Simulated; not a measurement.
## Hyperfine shifts in LiFePO4 from spin-polarised DFT

How far does Fe shift the 7Li, 31P and 17O resonances of LiFePO4 at 298 K?

Program: an electronic-structure code. Level of theory: DFT, PBEsol+U, plane-wave PAW, default files (PAW set soft_2), collinear spin, scalar-relativistic. Results are calculated unless marked as measured.

### 1. The structure

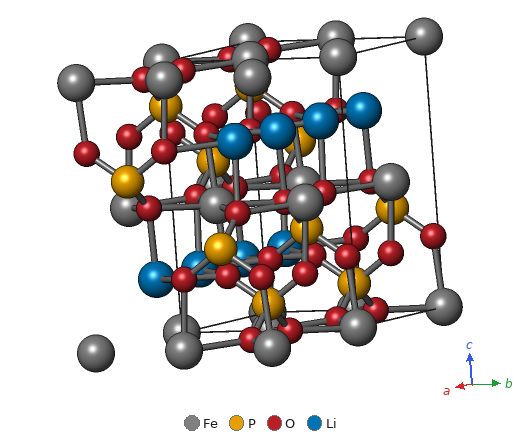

The cell as given, slightly off an axis (iron grey, phosphorus orange, oxygen red, lithium blue). 2×1×1 cells are drawn. Bonds to atoms that aren't drawn are left out. Some periodic images of atoms are drawn too.

The cell is a computed entry of the Materials Project; it need not be the form that is stable at ambient conditions. The atoms were relaxed beforehand at this level of theory at fixed cell, with all moments parallel.

### 2. All moments parallel

With all Fe moments parallel, the spin density at each nucleus is that of the fully magnetised paramagnet. A Hubbard U holds the open shell closer to the ion than the plain functional does, which changes how much spin reaches the ligands.

Contents of input.yaml:

```yaml
crystal:
  lattice:
    - [5.700603, 0.0, 0.0]
    - [0.0, 5.8588640001, 0.0]
    - [0.0, 0.0, 8.0679330001]
  atoms:
    - { symbol: Fe, position: [0.5, 0.0, 0.5], spin: 4.0 }
    - { symbol: Fe, position: [0.0, 0.0, 0.0], spin: 4.0 }
    - { symbol: Fe, position: [0.0, 0.5, 0.0], spin: 4.0 }
    - { symbol: Fe, position: [0.5, 0.5, 0.5], spin: 4.0 }
    - { symbol: P, position: [0.0, 0.2499894001, 0.629780504] }
    - { symbol: P, position: [0.5, 0.7500105999, 0.129780504] }
    - { symbol: P, position: [0.0, 0.7500105999, 0.370219496] }
    - { symbol: P, position: [0.5, 0.2499894001, 0.870219496] }
    - { symbol: O, position: [0.2231927617, 0.2500123581, 0.5137070164] }
    - { symbol: O, position: [0.7231927617, 0.7499876419, 0.0137070164] }
    - { symbol: O, position: [0.7768072383, 0.2500123581, 0.5137070164] }
    - { symbol: O, position: [0.2768072383, 0.7499876419, 0.0137070164] }
    - { symbol: O, position: [0.7768072383, 0.7499876419, 0.4862929836] }
    - { symbol: O, position: [0.2768072383, 0.2500123581, 0.9862929836] }
    - { symbol: O, position: [0.2231927617, 0.7499876419, 0.4862929836] }
    - { symbol: O, position: [0.7231927617, 0.2500123581, 0.9862929836] }
    - { symbol: O, position: [0.0, 0.9698841904, 0.2622027715] }
    - { symbol: O, position: [0.5, 0.4699198957, 0.7622268291] }
    - { symbol: O, position: [0.0, 0.4699198957, 0.7377731709] }
    - { symbol: O, position: [0.5, 0.9698841904, 0.2377972285] }
    - { symbol: O, position: [0.0, 0.5300801043, 0.2622268291] }
    - { symbol: O, position: [0.5, 0.0301158096, 0.7622027715] }
    - { symbol: O, position: [0.0, 0.0301158096, 0.7377972285] }
    - { symbol: O, position: [0.5, 0.5300801043, 0.2377731709] }
    - { symbol: Li, position: [0.75, 0.2501782572, 0.25] }
    - { symbol: Li, position: [0.25, 0.7498217428, 0.75] }
    - { symbol: Li, position: [0.25, 0.2501782572, 0.25] }
    - { symbol: Li, position: [0.75, 0.7498217428, 0.75] }
magnetization:
  spin_polarized: true
kpoints:
  mp_grid: { grid: [4, 4, 3] }
scf:
  lower_state_search: "off"
  occupations: { method: fermi_dirac, width: 0.02 }
hamiltonian:
  xc: pbesol
  hubbard: [{ species: Fe, l: d, u_eff: 4 }]
output:
  efg:
    contact_densities: true
    quadrupole_moments_barn: { O: -0.02558, Li: -0.0401 }
  forces: false
  write_density: true
  write_potential: true
  elf: true
  volumetric_format: npy
```

On the command line:

```console
dft run input.yaml --threads 4 --pin off --max-ram 16384MiB --backend cpu --events-out ev --progress --plain --runs-dir out
```

Numbers of over 12 decimals in the logs are rounded to 6 here.

The log of the run:

```text
[a pick of lines, long numbers rounded; other set-up, energy and force rows are left out]
Functional definition: PBEsol
Crystal: 28 atoms, lattice volume = 269.461 Å³
Basis set: ecut = 420 eV, 5315 PW (Γ)
Symmetry: 8 space group operations
Magnetic group: BNS 53.321 (UNI 419), of the structure as read, at distance tolerance 6.5e-5 Å
k-points: 18 of 48
Functional: x = pbesol(κ = 0.804, μ = 0.123457), c = pbesol(β = 0.046)
SCF iter   1: F=—  HF=-30591.878436 eV  |F-HF|=—  |Δ(HF+E_count)|=         —  Δρ=3.67e-1 (↑8.89e-2 ↓3.67e-1)  dr2=6.43e2  dr2_m=5.33e1  M=4.024 μB ∫|m|=4.205 μB  β_m=0.30  ethr=3.10e-3  ⟨swp⟩=6.0  Hψ=19481  notcnv=0  defer=316
preconditioner: auto → Kerker (q_TF=auto, 2.578 Å⁻¹)  [metal: Δε(μ)=0.003 eV  Ē_g=14.924 eV  σ=0.020 eV  W_gap=0.04  n_scr=86 (ndim 8)  ℏωp=27.9 eV  f_vac=0.000  D(μ)=31.31/eV (n_scr^D=438)]
SCF iter   2: F=—  HF=-30559.845159 eV  |F-HF|=—  |Δ(HF+E_count)|=    3.20e1  Δρ=8.64e-2 (↑7.83e-2 ↓8.64e-2)  dr2=5.00e1  dr2_m=5.72e-1  M=16.000 μB ∫|m|=16.363 μB  β_m=0.30  ethr=3.10e-3  ⟨swp⟩=4.0  Hψ=11630  notcnv=0  defer=870
preconditioner: auto → Resta (q_TF=auto, 2.578 Å⁻¹)  ε∞=4.3  [insulator: Δε(μ)=0.142 eV  Ē_g=15.287 eV  σ=0.020 eV  W_gap=0.93  n_scr=86 (ndim 8)  ℏωp=27.9 eV  f_vac=0.000  D(μ)=0.19/eV (n_scr^D=0)  ε∞_Penn≈4.3]
SCF iter   3: F=—  HF=-30549.093917 eV  |F-HF|=—  |Δ(HF+E_count)|=    1.08e1  Δρ=4.73e-2 (↑3.70e-2 ↓4.73e-2)  dr2=1.37e1  dr2_m=3.92e-1  M=16.000 μB ∫|m|=16.223 μB  β_m=0.30  ethr=3.10e-3  ⟨swp⟩=3.2  Hψ=9563  notcnv=0  defer=886
SCF iter   4: F=—  HF=-30547.318014 eV  |F-HF|=—  |Δ(HF+E_count)|=    1.78e0  Δρ=3.23e-2 (↑1.87e-2 ↓3.23e-2)  dr2=4.35e0  dr2_m=4.60e-1  M=16.000 μB ∫|m|=16.196 μB  β_m=0.45  ethr=3.10e-3  ⟨swp⟩=2.5  Hψ=8481  notcnv=0  defer=911
SCF iter   5: F=—  HF=-30549.195424 eV  |F-HF|=—  |Δ(HF+E_count)|=    1.88e0  Δρ=2.39e-2 (↑8.63e-3 ↓2.39e-2)  dr2=9.81e-1  dr2_m=2.96e-1  M=16.000 μB ∫|m|=16.200 μB  β_m=0.50  ethr=2.27e-3  ⟨swp⟩=3.1  Hψ=7203  notcnv=0  defer=898
SCF iter   6: F=—  HF=-30550.485407 eV  |F-HF|=—  |Δ(HF+E_count)|=    1.29e0  Δρ=3.45e-3 (↑3.45e-3 ↓2.94e-3)  dr2=8.18e-2  dr2_m=3.72e-3  M=16.000 μB ∫|m|=16.145 μB  β_m=0.60  ethr=5.11e-4  ⟨swp⟩=3.0  Hψ=9483  notcnv=0  defer=893
SCF iter   7: F=—  HF=-30550.469367 eV  |F-HF|=—  |Δ(HF+E_count)|=   1.60e-2  Δρ=2.15e-3 (↑1.28e-3 ↓2.15e-3)  dr2=1.57e-2  dr2_m=2.10e-3  M=16.000 μB ∫|m|=16.140 μB  β_m=0.71  ethr=4.26e-5  ⟨swp⟩=3.1  Hψ=8947  notcnv=0  defer=890
SCF iter   8: F=—  HF=-30550.478905 eV  |F-HF|=—  |Δ(HF+E_count)|=   9.54e-3  Δρ=8.78e-4 (↑7.10e-4 ↓8.78e-4)  dr2=6.28e-3  dr2_m=1.62e-4  M=16.000 μB ∫|m|=16.137 μB  β_m=0.74  ethr=8.19e-6  ⟨swp⟩=2.5  Hψ=6783  notcnv=0  defer=890
SCF iter   9: F=—  HF=-30550.478961 eV  |F-HF|=—  |Δ(HF+E_count)|=   5.59e-5  Δρ=2.46e-4 (↑1.96e-4 ↓2.46e-4)  dr2=3.76e-4  dr2_m=2.61e-5  M=16.000 μB ∫|m|=16.134 μB  β_m=0.87  ethr=3.27e-6  ⟨swp⟩=2.0  Hψ=6676  notcnv=0  defer=890
SCF iter  10: F=—  HF=-30550.479165 eV  |F-HF|=—  |Δ(HF+E_count)|=   2.04e-4  Δρ=1.72e-4 (↑1.37e-4 ↓1.72e-4)  dr2=1.49e-4  dr2_m=1.00e-5  M=16.000 μB ∫|m|=16.134 μB  β_m=0.83  ethr=1.96e-7  ⟨swp⟩=2.8  Hψ=7547  notcnv=0  defer=890
SCF iter  11: F=—  HF=-30550.479187 eV  |F-HF|=—  |Δ(HF+E_count)|=   2.15e-5  Δρ=8.80e-5 (↑3.34e-5 ↓8.80e-5)  dr2=1.08e-5  dr2_m=4.60e-6  M=16.000 μB ∫|m|=16.134 μB  β_m=0.92  ethr=7.74e-8  ⟨swp⟩=2.1  Hψ=7283  notcnv=0  defer=890
SCF iter  12: F=—  HF=-30550.479199 eV  |F-HF|=—  |Δ(HF+E_count)|=   1.17e-5  Δρ=6.53e-5 (↑3.12e-5 ↓6.53e-5)  dr2=8.07e-6  dr2_m=2.31e-6  M=16.000 μB ∫|m|=16.134 μB  β_m=0.96  ethr=5.64e-9  ⟨swp⟩=2.9  Hψ=7837  notcnv=0  defer=890
SCF iter  13: F=—  HF=-30550.479221 eV  |F-HF|=—  |Δ(HF+E_count)|=   2.27e-5  Δρ=5.22e-5 (↑4.62e-5 ↓5.22e-5)  dr2=1.28e-5  dr2_m=9.10e-7  M=16.000 μB ∫|m|=16.134 μB  β_m=0.91  ethr=4.20e-9  ⟨swp⟩=2.5  Hψ=7519  notcnv=0  defer=890
SCF iter  14: F=—  HF=-30550.479230 eV  |F-HF|=—  |Δ(HF+E_count)|=   8.48e-6  Δρ=2.01e-5 (↑8.09e-6 ↓2.01e-5)  dr2=7.33e-7  dr2_m=2.37e-7  M=16.000 μB ∫|m|=16.134 μB  β_m=0.95  ethr=4.20e-9  ⟨swp⟩=2.3  Hψ=7428  notcnv=0  defer=890
SCF iter  15: F=—  HF=-30550.479234 eV  |F-HF|=—  |Δ(HF+E_count)|=   3.80e-6  Δρ=1.78e-5 (↑2.79e-6 ↓1.78e-5)  dr2=2.91e-7  dr2_m=1.95e-7  M=16.000 μB ∫|m|=16.134 μB  β_m=0.98  ethr=3.82e-10  ⟨swp⟩=2.9  Hψ=7519  notcnv=0  defer=890
SCF iter  16: F=—  HF=-30550.479236 eV  |F-HF|=—  |Δ(HF+E_count)|=   2.07e-6  Δρ=1.53e-5 (↑1.64e-6 ↓1.53e-5)  dr2=1.77e-7  dr2_m=1.44e-7  M=16.000 μB ∫|m|=16.134 μB  β_m=0.99  ethr=1.52e-10  ⟨swp⟩=2.4  Hψ=7409  notcnv=0  defer=890
SCF iter  17: F=—  HF=-30550.479239 eV  |F-HF|=—  |Δ(HF+E_count)|=   3.63e-6  Δρ=1.24e-5 (↑4.69e-6 ↓1.24e-5)  dr2=2.76e-7  dr2_m=8.17e-8  M=16.000 μB ∫|m|=16.134 μB  β_m=0.39  ethr=9.21e-11  ⟨swp⟩=3.2  Hψ=8273  notcnv=0  defer=890
SCF iter  18: F=—  HF=-30550.479242 eV  |F-HF|=—  |Δ(HF+E_count)|=   2.61e-6  Δρ=7.56e-6 (↑1.99e-6 ↓7.56e-6)  dr2=7.69e-8  dr2_m=3.40e-8  M=16.000 μB ∫|m|=16.134 μB  β_m=0.81  ethr=5.21e-11  ⟨swp⟩=12.1  Hψ=27764  notcnv=0
SCF iter  19: F=-30550.479244 eV  HF=-30550.479244 eV  |F-HF|=8.41e-9  |Δ(HF+E_count)|=   2.16e-6  Δρ=2.76e-6 (↑2.18e-6 ↓2.76e-6)  dr2=4.05e-8  dr2_m=2.36e-9  M=16.000 μB ∫|m|=16.134 μB  ethr=4.01e-11  ⟨swp⟩=5.6  Hψ=16175  notcnv=0
[...]
electrostatic potential = -622.376062 V   contact ρ = 2142.043059 e/Å³   contact ρ_s (e/Å³): all electrons +0.876120, valence +0.966280
  atom  11  O  V_zz =   +10.848804   η = 0.2037   by run symmetry: allowed   C_q = -6.7102 MHz
            electrostatic potential = -622.376062 V   contact ρ = 2142.043059 e/Å³   contact ρ_s (e/Å³): all electrons +0.876120, valence +0.966280
  atom  12  O  V_zz =   +10.848804   η = 0.2037   by run symmetry: allowed   C_q = -6.7102 MHz
            electrostatic potential = -622.376062 V   contact ρ = 2142.043059 e/Å³   contact ρ_s (e/Å³): all electrons +0.876120, valence +0.966280
  atom  13  O  V_zz =   +10.848804   η = 0.2037   by run symmetry: allowed   C_q = -6.7102 MHz
            electrostatic potential = -622.376062 V   contact ρ = 2142.043059 e/Å³   contact ρ_s (e/Å³): all electrons +0.876120, valence +0.966280
  atom  14  O  V_zz =   +10.848804   η = 0.2037   by run symmetry: allowed   C_q = -6.7102 MHz
            electrostatic potential = -622.376062 V   contact ρ = 2142.043059 e/Å³   contact ρ_s (e/Å³): all electrons +0.876120, valence +0.966280
  atom  15  O  V_zz =   +10.848804   η = 0.2037   by run symmetry: allowed   C_q = -6.7102 MHz
            electrostatic potential = -622.376062 V   contact ρ = 2142.043059 e/Å³   contact ρ_s (e/Å³): all electrons +0.876120, valence +0.966280
  atom  16  O  V_zz =   +10.848804   η = 0.2037   by run symmetry: allowed   C_q = -6.7102 MHz
            electrostatic potential = -622.376062 V   contact ρ = 2142.043059 e/Å³   contact ρ_s (e/Å³): all electrons +0.876120, valence +0.966280
  atom  17  O  V_zz =   +10.781847   η = 0.1788   by run symmetry: allowed   C_q = -6.6688 MHz
            electrostatic potential = -622.725204 V   contact ρ = 2142.114251 e/Å³   contact ρ_s (e/Å³): all electrons +0.435968, valence +0.482223
  atom  18  O  V_zz =   +10.782988   η = 0.1784   by run symmetry: allowed   C_q = -6.6695 MHz
            electrostatic potential = -622.725313 V   contact ρ = 2142.112653 e/Å³   contact ρ_s (e/Å³): all electrons +0.435671, valence +0.481905
  atom  19  O  V_zz =   +10.782988   η = 0.1784   by run symmetry: allowed   C_q = -6.6695 MHz
            electrostatic potential = -622.725313 V   contact ρ = 2142.112653 e/Å³   contact ρ_s (e/Å³): all electrons +0.435671, valence +0.481905
  atom  20  O  V_zz =   +10.781847   η = 0.1788   by run symmetry: allowed   C_q = -6.6688 MHz
            electrostatic potential = -622.725204 V   contact ρ = 2142.114251 e/Å³   contact ρ_s (e/Å³): all electrons +0.435968, valence +0.482223
  atom  21  O  V_zz =   +10.782988   η = 0.1784   by run symmetry: allowed   C_q = -6.6695 MHz
            electrostatic potential = -622.725313 V   contact ρ = 2142.112653 e/Å³   contact ρ_s (e/Å³): all electrons +0.435671, valence +0.481905
  atom  22  O  V_zz =   +10.781847   η = 0.1788   by run symmetry: allowed   C_q = -6.6688 MHz
            electrostatic potential = -622.725204 V   contact ρ = 2142.114251 e/Å³   contact ρ_s (e/Å³): all electrons +0.435968, valence +0.482223
  atom  23  O  V_zz =   +10.781847   η = 0.1788   by run symmetry: allowed   C_q = -6.6688 MHz
            electrostatic potential = -622.725204 V   contact ρ = 2142.114251 e/Å³   contact ρ_s (e/Å³): all electrons +0.435968, valence +0.482223
  atom  24  O  V_zz =   +10.782988   η = 0.1784   by run symmetry: allowed   C_q = -6.6695 MHz
            electrostatic potential = -622.725313 V   contact ρ = 2142.112653 e/Å³   contact ρ_s (e/Å³): all electrons +0.435671, valence +0.481905
  atom  25  Li V_zz =    +0.229017   η = 0.0736   by run symmetry: allowed   C_q = -0.2221 MHz
            electrostatic potential = -170.552971 V   contact ρ = 92.875267 e/Å³   contact ρ_s (e/Å³): all electrons -0.006949, valence -0.006907
  atom  26  Li V_zz =    +0.229017   η = 0.0736   by run symmetry: allowed   C_q = -0.2221 MHz
            electrostatic potential = -170.552971 V   contact ρ = 92.875267 e/Å³   contact ρ_s (e/Å³): all electrons -0.006949, valence -0.006907
  atom  27  Li V_zz =    +0.229017   η = 0.0736   by run symmetry: allowed   C_q = -0.2221 MHz
            electrostatic potential = -170.552971 V   contact ρ = 92.875267 e/Å³   contact ρ_s (e/Å³): all electrons -0.006949, valence -0.006907
  atom  28  Li V_zz =    +0.229017   η = 0.0736   by run symmetry: allowed   C_q = -0.2221 MHz
            electrostatic potential = -170.552971 V   contact ρ = 92.875267 e/Å³   contact ρ_s (e/Å³): all electrons -0.006949, valence -0.006907
--- Band table (eV; the first three rows and the last of 36) ---
  k-point 0 ↑: bands = ["-80.3293", "-80.3292", "-80.3266", "-80.3266", "-47.0928", "-47.0928", "-47.0764", "-47.0763", "-46.8650", "-46.8650", "-46.8572", "-46.8572", "-45.5833", "-45.5833", "-45.5512", "-45.5512", "-35.4705", "-35.4698", "-35.4552", "-35.4542", "-13.4045", "-12.9641", "-12.9366", "-12.5333", "-10.7852", "-10.7319", "-10.7249", "-10.6826", "-10.6543", "-10.6184", "-10.5778", "-10.5736", "-10.5611",  [...]
  k-point 1 ↑: bands = ["-80.3293", "-80.3292", "-80.3266", "-80.3266", "-47.0928", "-47.0928", "-47.0764", "-47.0764", "-46.8650", "-46.8650", "-46.8572", "-46.8572", "-45.5833", "-45.5833", "-45.5512", "-45.5512", "-35.4703", "-35.4700", "-35.4549", "-35.4544", "-13.3388", "-13.1671", "-12.7451", "-12.5920", "-10.7757", "-10.7503", "-10.7107", "-10.6767", "-10.6531", "-10.6029", "-10.5924", "-10.5839", "-10.5347",  [...]
  k-point 2 ↑: bands = ["-80.3288", "-80.3287", "-80.3268", "-80.3268", "-47.0908", "-47.0907", "-47.0785", "-47.0785", "-46.8646", "-46.8646", "-46.8576", "-46.8576", "-45.5787", "-45.5787", "-45.5560", "-45.5560", "-35.4704", "-35.4699", "-35.4550", "-35.4543", "-13.3432", "-13.0314", "-12.8771", "-12.5905", "-10.7616", "-10.7262", "-10.7101", "-10.7031", "-10.6611", "-10.6437", "-10.6227", "-10.6011", "-10.4945",  [...]
  k-point 17 ↓: bands = ["-76.1152", "-76.1152", "-76.1152", "-76.1152", "-42.5904", "-42.5904", "-42.5886", "-42.5886", "-42.5165", "-42.5165", "-42.5141", "-42.5141", "-42.0499", "-42.0499", "-42.0494", "-42.0494", "-35.4644", "-35.4644", "-35.4644", "-35.4644", "-12.8506", "-12.8506", "-12.8505", "-12.8505", "-10.7393", "-10.7393", "-10.7392", "-10.7392", "-10.4244", "-10.4244", "-10.4240", "-10.4240", "-10.2676", [...]
Occupation matrices written to <dir>
[key lines of the parts left out:]
SCF converged after 19 iterations
Magnetization: 16.0000 μB (104.0000 up, 88.0000 down)
Free energy (F): -30550.479244 eV
Fermi energy:    9.425224 eV
```

Elapsed: 63 s, on 4 threads of Arm Neoverse V1, shared host; peak memory 1.8 GiB.

The cell holds 16.00 μB on 4 Fe, so S = 2.00. The contact field is B = (2μ₀/3) μB ρ_s, 7.769 T for 1 e/Å³, and A_iso = γB/(2πS) sums over all ions. The valence part leaves out the polarisation of the shells that the files keep in the core (H has none; for Li and Na most or all inner electrons count as valence):

| site | atom | atoms in cell | links to Fe | field (T) | valence part (T) | A_iso (MHz) |
| --- | --- | --- | --- | --- | --- | --- |
| Li | 25 | 4 | 4 Fe through links of 84° (8) | -0.0540 | -0.0537 | -0.447 |
| P | 5 | 4 | 6 Fe through links of 128° (6) | 2.48 | 2.44 | 21.4 |
| O(1) | 9 | 8 | bonded to 2 Fe at 2.16 Å | 6.81 | 7.51 | -19.7 |
| O(2) | 17 | 8 | bonded to 1 Fe at 2.12 Å | 3.39 | 3.75 | -9.78 |

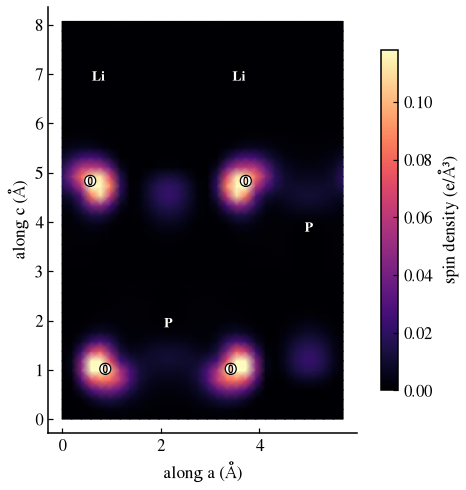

Spin density in the ac plane at fractional y = 0.250, with atoms of P and O and Li within 0.2 Å of it. The map starts off the cell's origin, so that atoms lie inside it.

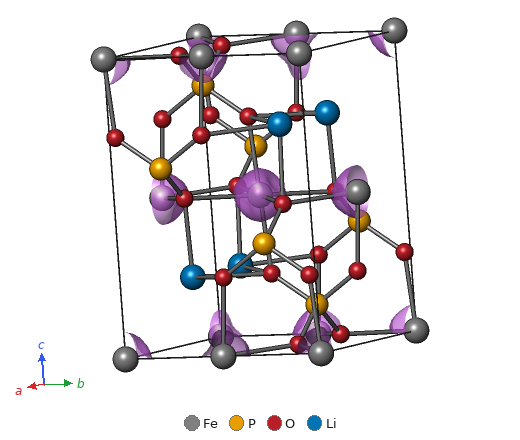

Surface of spin density = 0.65 e/Å³, which holds about 70 % of the integral of its size. Bonds to atoms that aren't drawn are left out.

(Part 1 of 2 ends here.)

[Logs are printed without paths, hosts, clocks, repeated set-up lines and the standing remarks that a program may print on its own settings, such as how far it seeks lower states.]

[Hosts, paths, dates, database ids (printed as entryN), source tags and the programs' standing remarks are cut or masked in the printed files.]
